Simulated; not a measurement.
# Lattice dynamics of RbCl (Fm-3m)

Task: relax RbCl (Fm-3m), then find its harmonic phonons.

Calculated with an electronic-structure code; DFT PBE, scalar-relativistic, plane waves, PAW.

The database entry behind the starting cell differs from later determinations by our own check (about 0.5 % short), so it need not match the best structure at ambient conditions.

### Step 1. The structure

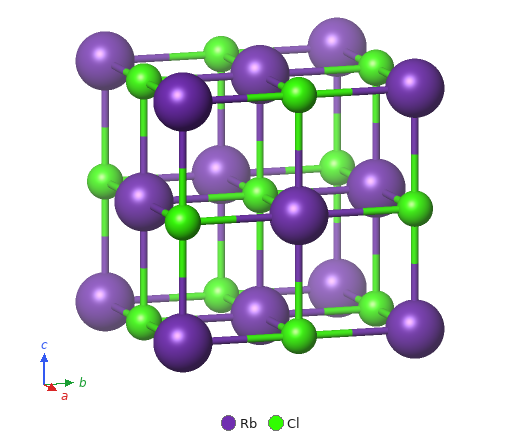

The starting structure, seen slightly off an axis (rubidium purple, chlorine green). This picture shows the conventional cell, with its axes. Some periodic images of atoms are drawn too.

### Step 2. Relaxation

Harmonic phonons are second derivatives at a point where the forces vanish, and they are wanted at zero stress, so atoms and cell are relaxed first.

Input file input.yaml:

```yaml
crystal:
  lattice:
    - [0.0, 3.274, 3.274]
    - [3.274, 0.0, 3.274]
    - [3.274, 3.274, 0.0]
  atoms:
    - { symbol: Rb, position: [0.0, 0.0, 0.0] }
    - { symbol: Cl, position: [0.5, 0.5, 0.5] }
kpoints:
  mp_grid: { grid: [6, 6, 6] }
hamiltonian:
  xc: pbe
scf:
  occupations: { method: gaussian, width: 0.02 }
output:
  forces: true
  stress: true
  eigenvalues: true
relax:
  adjacent_minimum: "off"
  f_tol: 0.005
  max_steps: 80
  cell: { stress_tol: 0.05 }
```

Command:

```
$ dft run input.yaml --threads 4 --pin off --max-ram 7168MiB --backend cpu --events-out ev --progress --plain --runs-dir out
```

Numbers of over 12 decimals in the logs are rounded to 6 here.

Output:

```text
Engine: dft, aarch64-unknown-linux-gnu
Pseudopotentials: kind: paw
Pseudopotential: Rb, paw, valence charge 9, recommended cutoff 420 eV (normal), Rb.paw
Pseudopotential: Cl, paw, valence charge 7, recommended cutoff 420 eV (normal), Cl.paw
Functional definition: PBE
  parameter kappa = 0.804
  parameter beta = 0.066725
  exchange = pbe_x(kappa = kappa, mu = beta*pi^2/3)
  correlation = pbe_c(beta = beta)
Crystal: 2 atoms, lattice volume = 70.189 Å³
Basis set: ecut = 420 eV, 1363 PW (Γ), exchange–correlation on 64×64×64 points (8 copies of the dense FFT grid, shifted against one another)
Bands: 12, of which v1, the nominal top of the filled ones, is band 8 counted from 1 (7 counted from 0)
Symmetry: 48 space group operations
Space group: Fm-3m (ITA 225), of the structure as read, at distance tolerance 4.1e-5 Å
k-points: 16 of 216
Non-local potential: Rb, projectors of the file, l = 0: 3, l = 1: 2, l = 2: 2
Non-local potential: Cl, projectors of the file, l = 0: 2, l = 1: 2, l = 2: 2
PAW form: soft (Blöchl's): semilocal exchange-correlation on the pseudo side does not see the compensation charge
PAW one-centre angular grid: Rb, 110 points (default); XC on 64 Gauss nodes
PAW one-centre angular grid: Cl, 110 points (default); XC on 64 Gauss nodes
Initial density: superposition of atomic densities (neutral atoms: chi_scale 0, normalization atom), corrected by the library's trained network
Initial wavefunctions: pseudopotential atomic-orbital guess
Functional: x = pbe(κ = 0.804, μ = 0.219515), c = pbe(β = 0.066725)
SCF iter   1: F=—  HF=-4350.748126 eV  |F-HF|=—  |Δ(HF+E_count)|=         —  Δρ=2.33e-4  dr2=5.29e-5  ethr=1.77e-3  ⟨swp⟩=8.2  Hψ=1370  notcnv=0
preconditioner: auto → none  [insulator: Δε(μ)=5.044 eV  Ē_g=13.826 eV  σ=0.020 eV  W_gap=1.00  n_scr=14 (ndim 8)  ℏωp=16.6 eV  f_vac=0.096  D(μ)=0.00/eV (n_scr^D=0)  ε∞_Penn≈2.4]
SCF iter   2: F=—  HF=-4350.748415 eV  |F-HF|=—  |Δ(HF+E_count)|=   2.89e-4  Δρ=9.44e-5  dr2=4.91e-6  ethr=3.31e-7  ⟨swp⟩=3.4  Hψ=601  notcnv=0
SCF iter   3: F=—  HF=-4350.748426 eV  |F-HF|=—  |Δ(HF+E_count)|=   1.10e-5  Δρ=3.12e-5  dr2=3.37e-7  ethr=3.07e-8  ⟨swp⟩=2.0  Hψ=303  notcnv=0
iter 4 did not close the SCF: its close was put off for the readings that it lacked (scf_convergence_deferred on its scf_iter line)
SCF iter   4: F=-4350.748427 eV  HF=-4350.748427 eV  |F-HF|=1.93e-8  |Δ(HF+E_count)|=   1.54e-6  Δρ=8.83e-6  dr2=9.88e-8  ethr=2.10e-9  ⟨swp⟩=2.0  Hψ=304  notcnv=0
iter 5 did not close the SCF: its close was put off for the readings that it lacked (scf_convergence_deferred on its scf_iter line)
SCF iter   5: F=-4350.748427 eV  HF=-4350.748427 eV  |F-HF|=2.71e-9  |Δ(HF+E_count)|=   2.08e-8  Δρ=1.49e-6  dr2=9.18e-10  ethr=6.18e-10  ⟨swp⟩=2.0  Hψ=300  notcnv=0
SCF iter   6: F=-4350.748427 eV  HF=-4350.748427 eV  |F-HF|=3.31e-10  |Δ(HF+E_count)|=   3.04e-9  Δρ=4.11e-7  dr2=3.83e-11  ethr=5.74e-12  ⟨swp⟩=1.9  Hψ=572  notcnv=0
SCF 1 converged in 6 iterations: F = -4350.748427 eV  dr2 = 3.83e-11
  greatest PAW one-centre occupation: 0.973 electrons in one spin orbital (limit 2), on the Rb atom at site 0 (counted from 0), in its partial waves of l = 0
relax step   1: F+E_penalty+E_count = -4350.74842742 eV  Δ(F+E_penalty+E_count) = +0.000e0 eV  max|allowed force component| = 3.524e-29 eV/Å  Δτ_max = 0.0000 Å  P = +1.150 GPa  Ω = 70.189 Å³  (6 SCF iters, dr2 threshold 1.00e-7 eV, accepted)
Crystal: 2 atoms, lattice volume = 72.663 Å³
Basis set: ecut = 420 eV, 1411 PW (Γ), exchange–correlation on 64×64×64 points (8 copies of the dense FFT grid, shifted against one another)
Initial density: handed on by an earlier stage of this run
Initial wavefunctions: those handed on with the density
iter 1 solved again at ethr=6.72e-6 eV; its pass at ethr=3.10e-3 eV (dr2=1.07e-3 eV) is discarded
SCF iter   1: F=—  HF=-4350.761429 eV  |F-HF|=—  |Δ(HF+E_count)|=         —  Δρ=7.39e-4  dr2=1.01e-3  ethr=6.72e-6  ⟨swp⟩=1.7  Hψ=1485  notcnv=0
preconditioner: auto → none  [insulator: Δε(μ)=4.984 eV  Ē_g=13.762 eV  σ=0.020 eV  W_gap=1.00  n_scr=14 (ndim 8)  ℏωp=16.3 eV  f_vac=0.109  D(μ)=0.00/eV (n_scr^D=0)  ε∞_Penn≈2.4]
SCF iter   2: F=—  HF=-4350.761129 eV  |F-HF|=—  |Δ(HF+E_count)|=   3.00e-4  Δρ=3.97e-4  dr2=1.12e-4  ethr=6.34e-6  ⟨swp⟩=3.1  Hψ=374  notcnv=0
SCF iter   3: F=—  HF=-4350.761144 eV  |F-HF|=—  |Δ(HF+E_count)|=   1.53e-5  Δρ=1.53e-4  dr2=1.69e-5  ethr=7.00e-7  ⟨swp⟩=2.0  Hψ=243  notcnv=0
SCF iter   4: F=—  HF=-4350.761158 eV  |F-HF|=—  |Δ(HF+E_count)|=   1.36e-5  Δρ=6.23e-5  dr2=3.75e-6  ethr=1.06e-7  ⟨swp⟩=2.1  Hψ=230  notcnv=0
SCF iter   5: F=-4350.761161 eV  HF=-4350.761161 eV  |F-HF|=2.30e-7  |Δ(HF+E_count)|=   2.56e-6  Δρ=1.37e-5  dr2=1.84e-7  ethr=1.25e-9  ⟨swp⟩=4.2  Hψ=1115  notcnv=0
SCF 2 converged in 5 iterations: F = -4350.761161 eV  dr2 = 1.84e-7
relax step   2: F+E_penalty+E_count = -4350.76116080 eV  Δ(F+E_penalty+E_count) = -1.273e-2 eV  max|allowed force component| = 2.186e-30 eV/Å  Δτ_max = 0.0000 Å  P = +0.520 GPa  Ω = 72.663 Å³  energy of the carried Pulay correction = -1.056e-5 eV  (5 SCF iters, dr2 threshold 2.00e-7 eV, accepted)
Crystal: 2 atoms, lattice volume = 74.841 Å³
Basis set: ecut = 420 eV, 1459 PW (Γ), exchange–correlation on 64×64×64 points (8 copies of the dense FFT grid, shifted against one another)
iter 1 solved again at ethr=5.03e-6 eV; its pass at ethr=3.10e-3 eV (dr2=8.05e-4 eV) is discarded
SCF iter   1: F=—  HF=-4350.765219 eV  |F-HF|=—  |Δ(HF+E_count)|=         —  Δρ=6.47e-4  dr2=8.08e-4  ethr=5.03e-6  ⟨swp⟩=1.4  Hψ=1485  notcnv=0
preconditioner: auto → none  [insulator: Δε(μ)=4.887 eV  Ē_g=13.692 eV  σ=0.020 eV  W_gap=1.00  n_scr=14 (ndim 8)  ℏωp=16.1 eV  f_vac=0.118  D(μ)=0.00/eV (n_scr^D=0)  ε∞_Penn≈2.4]
SCF iter   2: F=—  HF=-4350.764977 eV  |F-HF|=—  |Δ(HF+E_count)|=   2.42e-4  Δρ=3.51e-4  dr2=9.08e-5  ethr=5.03e-6  ⟨swp⟩=2.8  Hψ=363  notcnv=0
SCF iter   3: F=—  HF=-4350.764993 eV  |F-HF|=—  |Δ(HF+E_count)|=   1.64e-5  Δρ=1.36e-4  dr2=1.38e-5  ethr=5.67e-7  ⟨swp⟩=2.0  Hψ=240  notcnv=0
SCF iter   4: F=—  HF=-4350.765004 eV  |F-HF|=—  |Δ(HF+E_count)|=   1.08e-5  Δρ=4.87e-5  dr2=2.40e-6  ethr=8.65e-8  ⟨swp⟩=2.2  Hψ=233  notcnv=0
SCF iter   5: F=-4350.765006 eV  HF=-4350.765006 eV  |F-HF|=1.48e-7  |Δ(HF+E_count)|=   1.79e-6  Δρ=9.48e-6  dr2=9.33e-8  ethr=1.25e-9  ⟨swp⟩=4.0  Hψ=1104  notcnv=0
SCF 3 converged in 5 iterations: F = -4350.765006 eV  dr2 = 9.33e-8
relax step   3: F+E_penalty+E_count = -4350.76500584 eV  Δ(F+E_penalty+E_count) = -3.845e-3 eV  max|allowed force component| = 1.722e-29 eV/Å  Δτ_max = 0.0000 Å  P = +0.059 GPa  Ω = 74.841 Å³  energy of the carried Pulay correction = -1.956e-5 eV  (5 SCF iters, dr2 threshold 2.00e-7 eV, accepted)
[...]
relax step   4: F+E_penalty+E_count = -4350.76506210 eV  Δ(F+E_penalty+E_count) = -5.627e-5 eV  max|allowed force component| = 5.736e-30 eV/Å  Δτ_max = 0.0000 Å  P = +0.004 GPa  Ω = 75.132 Å³  energy of the carried Pulay correction = -2.074e-5 eV  (5 SCF iters, dr2 threshold 8.84e-9 eV, accepted)
Initial wavefunctions: pseudopotential atomic-orbital guess (no wavefunctions were taken with the density)
iter 1 solved again at ethr=1.07e-6 eV; its pass at ethr=3.10e-3 eV (dr2=1.71e-4 eV) is discarded
SCF iter   1: F=—  HF=-4350.765093 eV  |F-HF|=—  |Δ(HF+E_count)|=         —  Δρ=2.22e-5  dr2=3.44e-8  ethr=1.07e-6  ⟨swp⟩=3.2  Hψ=1921  notcnv=0
eigensolver tolerance schedule: the retry pair's looser diagonalisation over-reported the residual by 4977.12 of it (diagonalisation noise at an unbounded share of the residual, at the tolerance the schedule requests for it); recorded, not acted on — ethr = c·dr2/N_el stays at c = 1.0e-1
preconditioner: auto → none  [insulator: Δε(μ)=4.835 eV  Ē_g=13.672 eV  σ=0.020 eV  W_gap=1.00  n_scr=14 (ndim 8)  ℏωp=16.0 eV  f_vac=0.111  D(μ)=0.00/eV (n_scr^D=0)  ε∞_Penn≈2.4]
SCF iter   2: F=—  HF=-4350.765097 eV  |F-HF|=—  |Δ(HF+E_count)|=   4.53e-6  Δρ=1.09e-5  dr2=8.49e-9  ethr=2.15e-10  ⟨swp⟩=3.0  Hψ=383  notcnv=0
SCF iter   3: F=—  HF=-4350.765099 eV  |F-HF|=—  |Δ(HF+E_count)|=   2.05e-6  Δρ=2.14e-6  dr2=3.59e-9  ethr=5.30e-11  ⟨swp⟩=2.0  Hψ=304  notcnv=0
SCF iter   4: F=—  HF=-4350.765099 eV  |F-HF|=—  |Δ(HF+E_count)|=   1.51e-8  Δρ=4.44e-7  dr2=1.14e-10  ethr=2.25e-11  ⟨swp⟩=2.0  Hψ=239  notcnv=0
SCF iter   5: F=-4350.765099 eV  HF=-4350.765099 eV  |F-HF|=9.09e-13  |Δ(HF+E_count)|=  2.94e-10  Δρ=9.24e-8  dr2=7.10e-12  ethr=1.00e-12  ⟨swp⟩=7.4  Hψ=992  notcnv=0
SCF 5 converged in 5 iterations: F = -4350.765099 eV  dr2 = 7.10e-12
relax step   5: F+E_penalty+E_count = -4350.76509947 eV  Δ(F+E_penalty+E_count) = -3.737e-5 eV  max|allowed force component| = 5.407e-30 eV/Å  Δτ_max = 0.0000 Å  P = +0.005 GPa  Ω = 75.132 Å³  stress off target by 5.21e-3 GPa  SCF on the basis re-selected at this cell (its energy is not comparable with the rows above)  (5 SCF iters)
basis re-selected at this cell: Δ(F+E_penalty+E_count) = -3.737e-5 eV, ΔP = +0.001 GPa vs the last step (what re-selecting the basis moved, of the pressure what is left beyond the Pulay correction that the steps carried, after the strain that the cell walked since its last selection, with what the two solves' SCF thresholds leave and, on support functions, any second-order correction that the steps lacked; it is no m [...]
SCF converged after 5 iterations
Free energy (F): -4350.765099 eV
Harris-Foulkes:  -4350.765099 eV  (|F-HF|=9.09e-13)
Internal energy: -4350.765099 eV  (E = F + TS)
E sigma→0 (E₀):  -4350.765099 eV
Fermi energy:    3.081795 eV
--- Per-component energies (eV) ---
  E_band       = -112.059808
  E_kinetic    = 354.429506
  E_local      = -830.921858  (includes V_loc(G=0)·N_el)
  E_nonlocal   = 201.512466
  E_hartree    = 228.466759
  E_xc         = -238.685788
  E_vxc        = -260.148409  (∫ρ·V_xc dr)
  E_paw        = -3277.314866  (= ΣΔE_a)
  E_vpaw       = -33.865133  (= ΣTr[D̂ρ^β])
  E_aug_tail   = 0.000089  (compensation charges beyond the density's cutoff)
  E_ewald      = -788.251409
  E_smearing   = -0.000000  (= −TS)
  E_closure    = 0.000000  (closes the sum)
  Σ components = -4350.765099   (vs F -4350.765099, Δ=0.00e0)
--- Forces (eV/Å), atoms counted from 1 ---
  atom   1  Rb    -0.00000000     0.00000000     0.00000000
  atom   2  Cl     0.00000000    -0.00000000    -0.00000000
  max |Σ_I F_I| component: 1.02e-29 eV/Å
--- Stress (GPa, compression-positive) ---
        0.005214      -0.000000      -0.000000
       -0.000000       0.005214      -0.000000
       -0.000000      -0.000000       0.005214
  P = ⅓ Tr σ = 0.0052 GPa (0.052 kbar)
--- Band table (eV; the first three rows and the last of 16) ---
  k-point 0: bands = [... 4 lower, -7.4343, 0.6640, 0.6640, 0.6640, 5.4995, 8.6089, 8.6089, 8.6089]
  k-point 1: bands = [... 4 lower, -7.4304, 0.4320, 0.5869, 0.5869, 6.0873, 8.4314, 8.9338, 8.9338]
  k-point 2: bands = [... 4 lower, -7.4229, 0.0464, 0.4403, 0.4403, 7.3815, 8.3791, 9.8273, 9.8273]
  k-point 15: bands = [... 4 lower, -7.4501, 0.3405, 0.3804, 0.4871, 7.5437, 9.0598, 9.2072, 10.2551]
--- Relaxed structure (4 steps of the walk, 4 accepted, 1 SCFs on fresh bases) ---
  F+E_penalty+E_count = -4350.76509947 eV   max|allowed force component| = 5.407e-30 eV/Å   (the final SCF, on the basis selected at the relaxed cell)
  cell:  # Å, volume = 75.1319 Å³
    - [0, 3.349126, 3.349126]
    - [3.349126, 0, 3.349126]
    - [3.349126, 3.349126, 0]
  atoms:
    - { symbol: Rb, position: [0, 0, 0] }
    - { symbol: Cl, position: [0.5, 0.5, 0.5] }
```

Elapsed: 2.1 s, on 4 threads of Arm Neoverse V1, shared host; peak memory 0.32 GiB.

Relaxation path:

```
step  energy less that of the first step (eV)  largest force component (eV/Å)  pressure (GPa)  volume (Å³)
   1                                   0.0000                          0.0000            1.15        70.19
   2                                  -0.0127                          0.0000            0.52        72.66
   3                                  -0.0166                          0.0000            0.06        74.84
   4                                  -0.0166                          0.0000            0.00        75.13
  5*                                  -0.0167                          0.0000            0.01        75.13
```

Relaxation steps marked * repeat the geometry before them on a plane-wave basis chosen anew for their cell, so energy and pressure can jump there.

The run keeps the 48 symmetry operations that it works with, so distortions that break them were not tested.

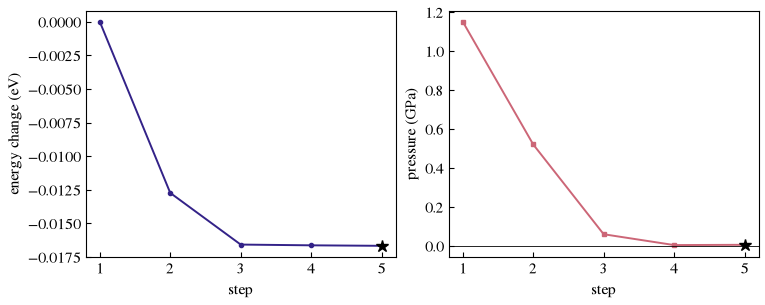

Energy and pressure along the relaxation. Stars mark steps on a basis chosen anew.

| conventional cell, symmetrised | before | after | change |
| --- | --- | --- | --- |
| a (Å) | 6.548 | 6.698 | +2.3 % |
| b (Å) | 6.548 | 6.698 | +2.3 % |
| c (Å) | 6.548 | 6.698 | +2.3 % |
| volume (Å³/atom) | 35.09 | 37.57 | +7.0 % |

Final coordinates:

```xyz
2
Lattice="0.0000 3.3491 3.3491 3.3491 0.0000 3.3491 3.3491 3.3491 0.0000" Properties=species:S:1:pos:R:3 pbc="T T T"
Rb    0.0000    0.0000    0.0000
Cl    3.3491    3.3491    3.3491
```

This step gave:

```
pressure           : 0.005214 GPa
gap on the k-mesh  : 4.835 eV
volume per atom    : 37.57 Å³
direct gap on mesh : 4.835 eV
```

In this step the volume went from 35.09 to 37.57 Å³/atom.

### Step 3. Relaxing to small forces for the phonons

Phonons need a cell at rest on their own settings, so the relaxation is repeated with tight tolerances on forces and stress on the k mesh and occupations of the first response run.

Input file input.yaml:

```yaml
crystal:
  lattice:
    - [0.0, 3.349126005, 3.349126005]
    - [3.349126005, 0.0, 3.349126005]
    - [3.349126005, 3.349126005, 0.0]
  atoms:
    - { symbol: Rb, position: [0.0, 0.0, 0.0] }
    - { symbol: Cl, position: [0.5, 0.5, 0.5] }
kpoints:
  mp_grid: { grid: [8, 8, 8] }
hamiltonian:
  xc: pbe
scf:
  occupations: { method: fixed }
output:
  forces: true
  stress: true
  eigenvalues: true
relax:
  adjacent_minimum: "off"
  f_tol: 0.001
  max_steps: 60
  cell: { stress_tol: 0.01 }
```

Output:

```text
[...]
Crystal: 2 atoms, lattice volume = 75.132 Å³
Basis set: ecut = 420 eV, 1459 PW (Γ), exchange–correlation on 64×64×64 points (8 copies of the dense FFT grid, shifted against one another)
Bands: 12, of which v1, the nominal top of the filled ones, is band 8 counted from 1 (7 counted from 0)
Symmetry: 48 space group operations
[...]
k-points: 29 of 512
[...]
k-point 28: bands = [... 4 lower, -7.4277, 0.2702, 0.4280, 0.4280, 8.2500, 8.2500, 9.7326, 9.7864]
--- Relaxed structure (1 steps of the walk, 1 accepted, 1 SCFs on fresh bases) ---
[...]
cell:  # Å, volume = 75.1319 Å³
    - [0.0, 3.349126005, 3.349126005]
    - [3.349126005, 0.0, 3.349126005]
    - [3.349126005, 3.349126005, 0.0]
  atoms:
    - { symbol: Rb, position: [0.0, 0.0, 0.0] }
    - { symbol: Cl, position: [0.5, 0.5, 0.5] }
[key lines of the parts left out:]
SCF converged after 7 iterations
Free energy (F): -4350.765100 eV
Fermi energy:    0.664043 eV
P = ⅓ Tr σ = 0.0052 GPa (0.052 kbar)
```

Wall time 1.5 s (4 threads); peak memory 0.34 GiB; 5.1 s of CPU time.

Little changed from the start: no atom moved by 0.005 Å and no cell edge by 0.1 %.

Numbers from this step:

| Property | Result |
| --- | --- |
| pressure | 0.005207 GPa |

The forces vanish by symmetry and the pressure is 0.005 GPa, within the tolerances set. The cell now holds 37.57 Å³/atom.

(Part 1 of 2 ends here.)

[Logs are printed without paths, hosts, clocks, repeated set-up lines and the standing remarks that a program may print on its own settings, such as how far it seeks lower states.]

[Hosts, paths, dates, database ids (printed as entryN), source tags and the programs' standing remarks are cut or masked in the printed files.]
